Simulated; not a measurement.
Run report: MgO$_{2}$, single-point calculation

System: MgO$_{2}$ (R-3m, 9 atoms in the cell).
Method: DFT r2SCAN, scalar-relativistic, plane waves, PAW, no spin polarisation.

The structure derives from a Materials Project entry. It belongs to a series of runs on one base structure; here: the crystal above the cut slid by 0.6667 of the vector 1 a1 + 1 a2 (5.559 Å). Figures and captions count atoms from 1; the log counts them from 0 in places.

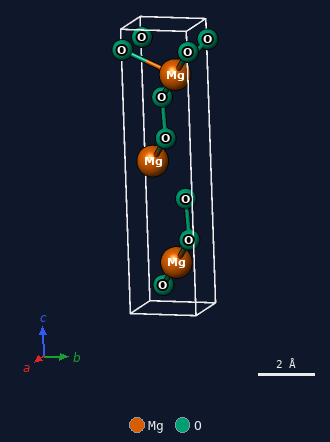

*The structure as given in the input (ball-and-stick view of the reduced cell, seen slightly off an axis). An atom can appear more than once, as a periodic image.*

Near neighbours in the periodic cell (some may lie outside the picture): Mg has 6 O at 2.11 Å; O has 3 Mg at 2.11 Å and 1 O at 1.49 Å; O has 3 Mg at 2.11 Å.

**Input**
```yaml
crystal:
  lattice:
    - [-1.604761016, -2.7795276138, 0.0]
    - [1.604761016, -2.7795276138, 0.0]
    - [0.0, -3.7062221202, 10.4819366247]
  atoms:
    - { symbol: Mg, position: [-0.55556111, -0.55556111, 0.8333] }
    - { symbol: Mg, position: [0.22223889, 0.22223889, 0.1666333333] }
    - { symbol: Mg, position: [0.33333889, 0.33333889, 0.4999666667] }
    - { symbol: O, position: [0.8252672638, 0.8252672638, 0.262086] }
    - { symbol: O, position: [-0.0636327362, -0.0636327362, 0.5954193333] }
    - { symbol: O, position: [0.0474672638, 0.0474672638, 0.9287526667] }
    - { symbol: O, position: [0.7303105162, 0.7303105162, 0.404514] }
    - { symbol: O, position: [-0.1585894838, -0.1585894838, 0.7378473333] }
    - { symbol: O, position: [0.6192105162, 0.6192105162, 0.0711806667] }
basis:
  ecutwfc: 500
kpoints:
  mp_grid: { grid: [8, 8, 2] }
hamiltonian:
  xc: r2scan
scf:
  occupations: { method: gaussian, width: 0.05 }
output:
  forces: true
  stress: true
  eigenvalues: true
  write_density: true
  write_potential: true
  elf: true
  volumetric_format: npy
```

Launch command:
```bash
dft run input.yaml --threads 2 --pin off --max-ram 5120MiB --backend cpu --events-out ev --progress --plain --runs-dir out
```

**Output**
```
Engine: dft, x86_64-unknown-linux-gnu
Pseudopotentials: kind: paw
Pseudopotential: Mg, paw, valence charge 10, recommended cutoff 500 eV (meta_gga), Mg.paw
Pseudopotential: O, paw, valence charge 6, recommended cutoff 500 eV (meta_gga), O.paw
Functional definition: r2SCAN
  parameter k0 = 0.174
  parameter k1 = 0.065
  parameter a1 = 4.9479
  exchange = r2scan_x(k0 = k0, k1 = k1, a1 = a1)
  correlation = r2scan_c
Crystal: 9 atoms, lattice volume = 93.509 Å³
Basis set: ecut = 500 eV, 2367 PW (Γ), exchange–correlation on 96×96×360 points (64 copies of the dense FFT grid, shifted against one another)
Bands: 42, of which v1, the nominal top of the filled ones, is band 33 counted from 1 (32 counted from 0)
Symmetry: 4 space group operations
Space group: C2/m (ITA 12), of the structure as read, at distance tolerance 4.5e-5 Å
k-points: 42 of 128
Non-local potential: Mg, projectors of the file, l = 0: 3, l = 1: 2, l = 2: 1
Non-local potential: O, projectors of the file, l = 0: 2, l = 1: 2, l = 2: 1
PAW form: soft (Blöchl's): semilocal exchange-correlation on the pseudo side does not see the compensation charge
PAW frozen core: Mg, regenerated for the run's functional (the file was generated under x = pbe(κ = 0.804, μ = 0.2195149727645171), c = pbe(β = 0.06672455060314922))
PAW frozen core: O, regenerated for the run's functional (the file was generated under x = pbe(κ = 0.804, μ = 0.2195149727645171), c = pbe(β = 0.06672455060314922))
PAW one-centre angular grid: Mg, 302 points (default); XC on 224 Gauss nodes
PAW one-centre angular grid: O, 302 points (default); XC on 160 Gauss nodes
Initial density: superposition of atomic densities (neutral atoms: chi_scale 0, normalization atom), corrected by the library's trained network
Initial wavefunctions: pseudopotential atomic-orbital guess
Functional: x = r2scan, c = r2scan; τ floored in thin density (d = 2e-4 eV/Å³)
SCF iter   1: F=—  HF=-9187.774184 eV  |F-HF|=—  |Δ(HF+E_count)|=         —  Δρ=2.41e-2  dr2=1.62e-1  dr2_τ=3.02e-1  ethr=1.77e-3  ⟨swp⟩=6.0  Hψ=6906  notcnv=0  defer=15
preconditioner: auto → LDOS  [metal: Δε(μ)=0.035 eV  Ē_g=15.554 eV  σ=0.050 eV  W_gap=0.37  n_scr=32 (ndim 8)  ℏωp=24.9 eV  f_vac=0.033  D(μ)=3.06/eV (n_scr^D=26)  β→1.0]
SCF iter   2: F=—  HF=-9187.965063 eV  |F-HF|=—  |Δ(HF+E_count)|=   1.91e-1  Δρ=8.51e-3  dr2=4.06e-2  dr2_τ=1.55e-3  ethr=2.46e-4  ⟨swp⟩=2.7  Hψ=3654  notcnv=0  defer=144
SCF iter   3: F=—  HF=-9187.956677 eV  |F-HF|=—  |Δ(HF+E_count)|=   8.39e-3  Δρ=1.56e-3  dr2=6.57e-3  dr2_τ=1.03e-4  ethr=6.15e-5  ⟨swp⟩=3.0  Hψ=3240  notcnv=0  defer=144
SCF iter   4: F=—  HF=-9187.956227 eV  |F-HF|=—  |Δ(HF+E_count)|=   4.49e-4  Δρ=1.00e-3  dr2=1.32e-3  dr2_τ=3.97e-5  ethr=9.95e-6  ⟨swp⟩=1.0  Hψ=1622  notcnv=0  defer=144
SCF iter   5: F=—  HF=-9187.956036 eV  |F-HF|=—  |Δ(HF+E_count)|=   1.91e-4  Δρ=3.05e-4  dr2=7.49e-5  dr2_τ=7.60e-6  ethr=2.00e-6  ⟨swp⟩=2.0  Hψ=2182  notcnv=0  defer=144
SCF iter   6: F=—  HF=-9187.956027 eV  |F-HF|=—  |Δ(HF+E_count)|=   8.81e-6  Δρ=9.77e-5  dr2=7.53e-6  dr2_τ=1.03e-6  ethr=1.13e-7  ⟨swp⟩=2.0  Hψ=2325  notcnv=0  defer=144
SCF iter   7: F=—  HF=-9187.956029 eV  |F-HF|=—  |Δ(HF+E_count)|=   1.20e-6  Δρ=3.96e-5  dr2=1.05e-6  dr2_τ=9.56e-8  ethr=1.14e-8  ⟨swp⟩=2.0  Hψ=2451  notcnv=0  defer=144
SCF iter   8: F=—  HF=-9187.956029 eV  |F-HF|=—  |Δ(HF+E_count)|=   3.41e-7  Δρ=1.49e-5  dr2=1.48e-7  dr2_τ=1.37e-8  ethr=1.59e-9  ⟨swp⟩=2.0  Hψ=2447  notcnv=0  defer=144
SCF iter   9: F=-9187.956029 eV  HF=-9187.956029 eV  |F-HF|=1.11e-9  |Δ(HF+E_count)|=   4.67e-8  Δρ=3.41e-6  dr2=7.11e-9  dr2_τ=7.76e-10  ethr=1.52e-10  ⟨swp⟩=13.6  Hψ=11351  notcnv=0
SCF 1 converged in 9 iterations: F = -9187.956029 eV  dr2 = 7.11e-9
  greatest PAW one-centre occupation: 1.000 electrons in one spin orbital (limit 2), on the Mg atom at site 1 (counted from 0), in its partial waves of l = 0
```

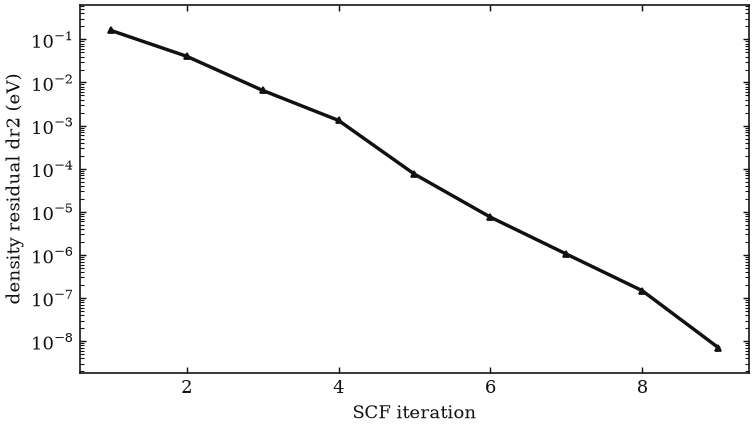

*Convergence of the self-consistent field: density residual dr2 against the SCF iteration.*

The residual falls at every step.

```
SCF converged after 9 iterations
Free energy (F): -9187.956029 eV
Harris-Foulkes:  -9187.956029 eV  (|F-HF|=1.11e-9)
Internal energy: -9187.949679 eV  (E = F + TS)
E sigma→0 (E₀):  -9187.952854 eV
Entropy (-TS):   -0.006350 eV (-0.706 meV/atom)
Fermi energy:    5.698974 eV
--- Per-component energies (eV) ---
  E_band       = -1137.113319
  E_kinetic    = 1276.559992
  E_local      = -6338.144885  (includes V_loc(G=0)·N_el)
  E_nonlocal   = 573.108017
  E_hartree    = 2199.136325
  E_xc         = -519.534673
  E_vxc        = -751.322443  (∫ρ·V_xc dr)
  E_paw        = -1844.448204  (= ΣΔE_a)
  E_vpaw       = -345.559457  (= ΣTr[D̂ρ^β])
  E_aug_tail   = 0.006020  (compensation charges beyond the density's cutoff)
  E_vtau       = 49.965046  (kinetic-family band-sum trace: ∫τ·v_τ [+ j·A + Jᵃ·Aᵃ] dr)
  E_ewald      = -4534.362002
  E_core_change = -0.270270  (= ΣΔE_core)
  E_smearing   = -0.006350  (= −TS)
  E_closure    = -0.000000  (closes the sum)
  Σ components = -9187.956029   (vs F -9187.956029, Δ=0.00e0)
--- Forces (eV/Å), atoms counted from 1 ---
  atom   1  Mg     0.00000000    -0.00067238     1.23382793
  atom   2  Mg    -0.00000000     0.00067238    -1.23382793
  atom   3  Mg    -0.00000000     0.00000000     0.00000000
  atom   4  O     -0.00000000     0.00103377     0.73480493
  atom   5  O      0.00000000     0.00063812     0.30819677
  atom   6  O      0.00000000     0.00371874    -1.88899246
  atom   7  O     -0.00000000    -0.00063812    -0.30819677
  atom   8  O      0.00000000    -0.00103377    -0.73480493
  atom   9  O     -0.00000000    -0.00371874     1.88899246
  max |Σ_I F_I| component: 2.22e-16 eV/Å
--- Stress (GPa, compression-positive) ---
       -4.210218      -0.000000      -0.000000
       -0.000000      -4.221966      -0.003135
       -0.000000      -0.003117      -5.403103
  P = ⅓ Tr σ = -4.6118 GPa (-46.118 kbar)
--- Band table (eV; the first three rows and the last of 42) ---
  k-point 0: bands = ["-70.9030", "-69.9882", "-69.9880", "-36.0294", "-35.9958", "-35.9958", "-35.1182", "-35.1152", "-35.0795", "-35.0795", "-35.0793", "-35.0793", "-16.8197", "-16.5516", "-12.6276", "-11.1458", "-11.1453", "-10.1212", "-1.5943", "-0.2627", "1.4776", "1.4778", "1.7595", "1.7596", "3.4114", "4.2829", "4.2837", "4.9116", "4.9120", "4.9884", "4.9885", "5.1246", "5.5747", "5.5749", "8.9129", "10.3249", "10.9711", "11.4768", "14.4806", "16.2326", "16.4217", "18.1787"]
  k-point 1: bands = ["-70.9030", "-69.9881", "-69.9880", "-36.0294", "-35.9958", "-35.9958", "-35.1182", "-35.1152", "-35.0795", "-35.0795", "-35.0793", "-35.0793", "-16.8172", "-16.5549", "-12.5784", "-11.5665", "-10.4971", "-10.3998", "-1.5678", "-0.2995", "1.4808", "1.4809", "1.7546", "1.7548", "3.4904", "4.3713", "4.3723", "4.6426", "4.6427", "5.0104", "5.2260", "5.2262", "5.5196", "5.5198", "9.1231", "9.9958", "11.2003", "11.5128", "14.2430", "15.9137", "17.2038", "17.7738"]
  k-point 2: bands = ["-70.9028", "-69.9879", "-69.9878", "-36.0285", "-36.0006", "-35.9968", "-35.1173", "-35.1144", "-35.0844", "-35.0841", "-35.0806", "-35.0803", "-16.7640", "-16.5177", "-12.5152", "-11.1990", "-10.9889", "-10.1640", "-1.5448", "-0.3117", "1.1295", "1.4021", "1.4063", "1.7033", "3.2871", "3.9231", "4.1539", "4.4599", "4.8426", "4.8839", "4.9629", "5.2260", "5.6106", "5.6170", "9.1479", "10.4102", "11.5519", "11.9121", "14.8652", "16.4775", "16.7851", "18.4572"]
  k-point 41: bands = ["-70.9011", "-69.9862", "-69.9861", "-36.0289", "-36.0228", "-36.0028", "-35.1134", "-35.1132", "-35.1105", "-35.1087", "-35.0866", "-35.0863", "-16.3972", "-16.3447", "-11.6134", "-11.0656", "-10.6583", "-10.4696", "-1.1693", "-1.0248", "-0.2468", "-0.1110", "1.0316", "1.3734", "2.1101", "2.4333", "3.4956", "3.6431", "3.7436", "4.2613", "5.0103", "5.4032", "5.6407", "5.7203", "9.8498", "10.2650", "14.3626", "14.7651", "16.6190", "16.8428", "17.0322", "18.5045"]
```

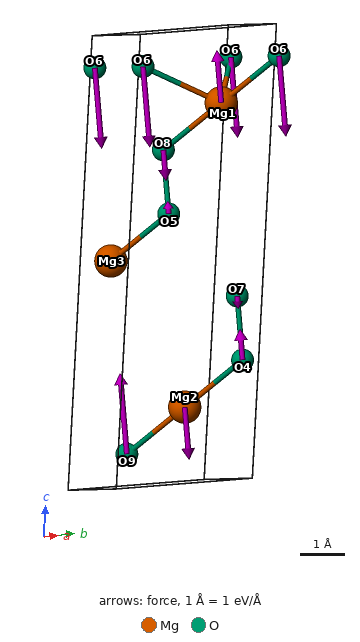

*Forces on the atoms as pink arrows (ball-and-stick view of the reduced cell, seen at an oblique angle; atoms are numbered from 1 in the order of the input).*

The largest act on O6, O9 (1.89 eV/Å); Mg1, Mg2 (1.23 eV/Å); O4, O8 (0.73 eV/Å). The geometry is not a stationary point of this energy.

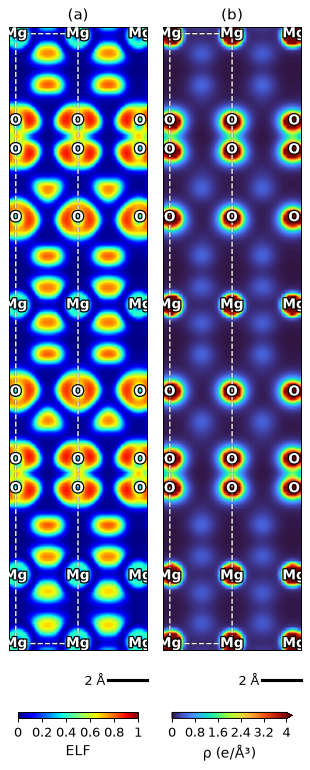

*(a) electron localisation function; (b) valence charge density (pseudo) on the (100) plane of the conventional cell.*

O–O (1.49 Å): the density is about 1.7 e/Å³ at the midpoint; the ELF peaks at about 0.70 between the atoms. Away from the nuclei the density in this plane falls to 0.02 e/Å³ at its lowest. Core electrons are frozen (PAW), so the fields are smoothed inside the atomic spheres.

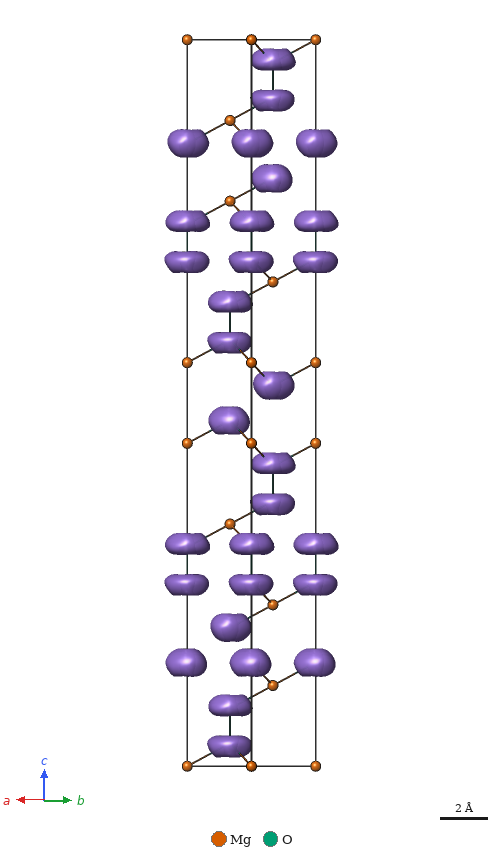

*Isosurface of the electron localisation function at 0.75 (purple), seen along [110]. Only the valence region is drawn (cores and ρ < 0.01 e/Å³ removed). Sticks mark near contacts. The outline is the cell set on symmetry axes.*

Along the contacts the grid gives the following. O–O (1.49 Å): the ELF peaks at about 0.70 between the atoms. Mg–O (2.11 Å): the ELF is about 0.35 at the midpoint (no shared pair; the contact is polar).

**Summary**

- outcome: converged
- space group (tolerance 0.01 Å): R-3m (166)
- electrons treated: 66
- free energy: −9187.9560 eV
- Fermi energy: 5.699 eV
- gap on the k-point mesh: none (metallic)
- pressure: −4.61 GPa
- largest force (length of the vector): 1.889 eV/Å
- hardware: 2 threads of Oxide Virtual Turin-like (Zen 5), 32 GiB of memory available, shared host
- wall time: 7.3 s (CPU time 14 s)
- peak memory: 0.7 GiB
